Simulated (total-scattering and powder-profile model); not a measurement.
# The size of a SiO₂ particle from small-angle scattering

A sphere 2.4 nm across, with 420 atoms, was cut from crystalline SiO₂, and its scattering of X-rays was summed over all pairs of atoms. It lies in vacuum.

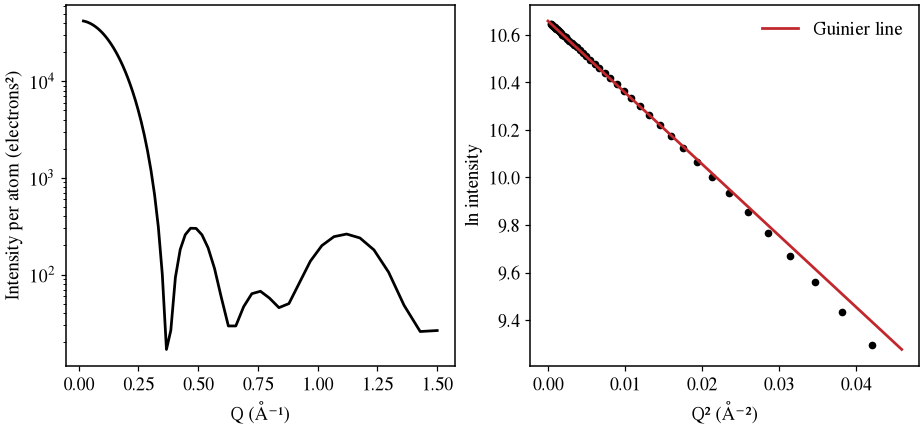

At small Q the intensity follows exp(−Q²R_g²/3). The slope of ln I against Q² is −30.1 Å², so R_g = √(3 × 30.1) = 9.5 Å; the atoms' positions give 9.3 Å. For a smooth sphere R_g = √(3/5) R, 9.3 Å for the radius of 12 Å. The first minimum, at 0.37 Å⁻¹, tells the size too: a sphere has it where QR = 4.49, so R = 12.1 Å. SiO₂ normally takes another structure (P3₁21).

Values given without a source come from calculations.
